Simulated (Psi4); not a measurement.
# C3H3NO (oxazole): wB97X/def2-SVP

Aim: the energy change on altering one bond length of C3H3NO (oxazole) at wB97X/def2-SVP, from 2 runs. 

The calculation is run with Psi4 1.11.

**Measured values to compare with.**

From NIST CCCBDB, for the gas: dipole moment 1.5 D.

How close the calculation comes is told below.

## (1) The structure to begin with

C3H3NO: 8 atoms, total charge 0, spin state singlet. As SMILES, `c1cocn1`. The shape is that of a PBE0-D4/def2-TZVP optimisation.

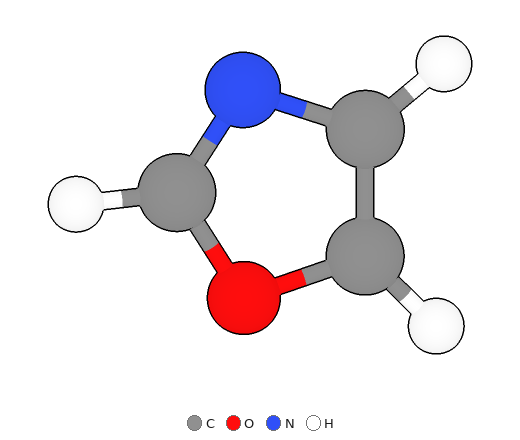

Viewed from a chosen angle; carbon grey, oxygen red, nitrogen blue, hydrogen white.

## (2) A single-point energy at wB97X/def2-SVP

The input, input.in:

```
memory 1.6 GB

molecule molecule1 {
  0 1
  C
  C 1 1.348382
  O 2 1.358488 1 107.85185
  C 3 1.344366 2 104.34778 1 0.01471
  N 4 1.285433 3 114.6709 2 -0.01483
  H 1 1.077897 2 128.97314 3 179.98825
  H 2 1.076073 1 135.15173 6 0.00451
  H 4 1.078849 5 128.40428 1 -179.99905
  symmetry c1
  no_reorient
  no_com
}

set globals {
  basis                def2-SVP
  reference            rks
  puream               true
  e_convergence        1e-09
  d_convergence        1e-08
  scf_type             pk
  dft_radial_points    99
  dft_spherical_points 590
}

e, wfn = energy('wb97x', return_wfn=True)
print_variables()
```

The run is started by

```bash
$ psi4 input.in input.out -n 1
```

input.out:

```text
[...]
  Running in c1 symmetry.
[...]
  Nuclear repulsion =  164.211451234742697
[...]
  Multiplicity = 1
[...]
  Nalpha       = 18
  Nbeta        = 18
[...]
    Number of basis functions: 85
[...]
   @RKS iter   1:  -245.71855683463127   -1.95169e-01   5.33971e-03 DIIS/ADIIS
[...]
   @RKS iter  13:  -245.82513135728803   -4.49063e-12   4.41982e-09 DIIS
[...]
    Orbital Energies [Eh]
    ---------------------
    Doubly Occupied:
       1A    -19.291252     2A    -14.404737     3A    -10.358567
       4A    -10.332471     5A    -10.300451     6A     -1.268814
       7A     -1.049307     8A     -0.897502     9A     -0.751725
      10A     -0.719233    11A     -0.670217    12A     -0.603338
      13A     -0.572823    14A     -0.539433    15A     -0.512412
      16A     -0.433206    17A     -0.399144    18A     -0.356429
[...]
  @RKS Final Energy:  -245.82513135728803
   => Energetics <=
    Nuclear Repulsion Energy =            164.2114512347426967
    One-Electron Energy =                -657.7831378533054476
    Two-Electron Energy =                 270.8166205861419371
    DFT Exchange-Correlation Energy =     -23.0700653248672189
    Empirical Dispersion Energy =           0.0000000000000000
    VV10 Nonlocal Energy =                  0.0000000000000000
    Total Energy =                       -245.8251313572880292
[...]
 Multipole Moments:
 ------------------------------------------------------------------------------------
     Multipole            Electronic (a.u.)      Nuclear  (a.u.)        Total (a.u.)
 ------------------------------------------------------------------------------------
 L = 1.  Multiply by 2.5417464519 to convert [e a0] to [Debye]
 Dipole X            :          0.0001244           -0.0001703           -0.0000458
 Dipole Y            :         -0.9590031            1.2375500            0.2785469
 Dipole Z            :          0.4633541            0.0845883            0.5479425
 Magnitude           :                                                    0.6146782
[...]
```

Run time: 12 s. Hardware: 1 thread of AMD EPYC 9R45 (Zen 5), shared host; peak memory 0.85 GiB.

## (3) The distorted shape: energy and forces at wB97X/def2-SVP

The input, c3h3no.in:

```
memory 1.6 GB

molecule m {
  0 1
  C
  C 1 R2
  O 2 R3 1 A3
  C 3 R4 2 A4 1 D4
  N 4 R5 3 A5 2 D5
  H 1 R6 2 A6 3 D6
  H 2 R7 1 A7 5 D7
  H 4 R8 5 A8 1 D8

  R2 = 1.348382
  R3 = 1.358488
  A3 = 107.85185
  R4 = 1.344366
  A4 = 104.34778
  D4 = 0.01471
  R5 = 1.285433
  A5 = 114.6709
  D5 = -0.01483
  R6 = 1.9402
  A6 = 128.97315
  D6 = 179.98826
  R7 = 1.076073
  A7 = 135.15173
  D7 = -179.99425
  R8 = 1.078849
  A8 = 128.40428
  D8 = -179.99905
  symmetry c1
}

set {
  basis                def2-SVP
  puream               true
  e_convergence        1e-09
  d_convergence        1e-08
  scf_type             pk
  dft_radial_points    99
  dft_spherical_points 590
}

e, wfn = gradient("wb97x", return_wfn=True)
oeprop(wfn, "MAYER_INDICES", "DIPOLE", "MULLIKEN_CHARGES", title="WB97X")
```

The run is started by

```bash
$ psi4 -n 1 c3h3no.in c3h3no.out
```

c3h3no.out:

```text
[...]
  Running in c1 symmetry.
[...]
  Nuclear repulsion =  161.529967471651219
[...]
  Multiplicity = 1
[...]
  Nalpha       = 18
  Nbeta        = 18
[...]
    Number of basis functions: 85
[...]
   @RKS iter   1:  -245.53404068663298   -2.82937e-01   5.78985e-03 DIIS/ADIIS
[...]
   @RKS iter  14:  -245.68197319059547   -1.98952e-13   3.61064e-09 DIIS
[...]
    Orbital Energies [Eh]
    ---------------------
    Doubly Occupied:
       1A    -19.299965     2A    -14.419056     3A    -10.369991
       4A    -10.351497     5A    -10.342559     6A     -1.278341
       7A     -1.059891     8A     -0.901973     9A     -0.745504
      10A     -0.726669    11A     -0.656890    12A     -0.611768
      13A     -0.575029    14A     -0.527250    15A     -0.442289
      16A     -0.440204    17A     -0.392905    18A     -0.363599
[...]
  @RKS Final Energy:  -245.68197319059547
   => Energetics <=
    Nuclear Repulsion Energy =            161.5299674716512186
    One-Electron Energy =                -652.1347066604354268
    Two-Electron Energy =                 267.8493963987448296
    DFT Exchange-Correlation Energy =     -22.9266304005561246
    Empirical Dispersion Energy =           0.0000000000000000
    VV10 Nonlocal Energy =                  0.0000000000000000
    Total Energy =                       -245.6819731905954995
[...]
  -Total Gradient:
     Atom            X                  Y                   Z
    ------   -----------------  -----------------  -----------------
       1        0.000000261525    -0.040245354157     0.057437864203
       2        0.000034204445    -0.007106614980    -0.002258682872
       3       -0.000039266738    -0.000439118281     0.005330257810
       4        0.000029226578    -0.006543853771    -0.002900344592
       5       -0.000008018179    -0.018038511260     0.005585154000
       6       -0.000016545504     0.070095151182    -0.057943360611
       7        0.000000074293    -0.005886572979    -0.004869428176
       8        0.000000071996     0.008100609300    -0.000307991323
[...]
 Multipole Moments:
 ------------------------------------------------------------------------------------
     Multipole            Electronic (a.u.)      Nuclear  (a.u.)        Total (a.u.)
 ------------------------------------------------------------------------------------
 L = 1.  Multiply by 2.5417464519 to convert [e a0] to [Debye]
 Dipole X            :          0.0002774           -0.0002933           -0.0000159
 Dipole Y            :         -1.7429072            1.8384710            0.0955637
 Dipole Z            :          1.0300346           -0.4015620            0.6284726
 Magnitude           :                                                    0.6356966
[...]
  Mulliken Charges: (a.u.)
   Center  Symbol    Alpha    Beta     Spin     Total
       1     C     3.03026  3.03026  0.00000 -0.06051
       2     C     2.96093  2.96093  0.00000  0.07815
       3     O     4.10512  4.10512  0.00000 -0.21023
       4     C     2.91968  2.91968  0.00000  0.16063
       5     N     3.57818  3.57818  0.00000 -0.15636
       6     H     0.46447  0.46447  0.00000  0.07107
       7     H     0.47192  0.47192  0.00000  0.05615
       8     H     0.46945  0.46945  0.00000  0.06111
   Total alpha = 18.00000, Total beta = 18.00000, Total charge = -0.00000
[...]
```

Wall time 16 s (1 thread of AMD EPYC 9R45 (Zen 5), shared host); peak memory 0.85 GiB.

## (4) Outcome

Level: wB97X/def2-SVP.

```
                                                         quantity          value
                                        first shape: total energy  -245.82513 Eh
                                       first shape: dipole moment         1.56 D
                                         first shape: HOMO energy       -9.70 eV
                                         first shape: LUMO energy        2.33 eV
                                       first shape: HOMO–LUMO gap       12.03 eV
                                    distorted shape: total energy  -245.68197 Eh
                                   distorted shape: dipole moment         1.62 D
                                     distorted shape: HOMO energy       -9.89 eV
                                     distorted shape: LUMO energy        0.03 eV
                                   distorted shape: HOMO–LUMO gap        9.92 eV
                        distorted shape: largest force on an atom     4.677 eV/Å
energy change with the C1–H6 bond stretched from 1.078 to 1.940 Å       3.896 eV
```

**Reading.** With the C1–H6 bond stretched from 1.078 to 1.940 Å the energy rises by 3.90 eV (90 kcal/mol). The first shape isn't relaxed at this level, so the change isn't measured from a minimum. A restricted reference can't describe the breaking bond well at this length. Experiment gives 1.50 D for the dipole moment (NIST CCCBDB), so the computed value is 0.06 D (4 %) too high. Mulliken charges (distorted shape) run from -0.21 on O3 to +0.16 on C4; they depend strongly on the basis.
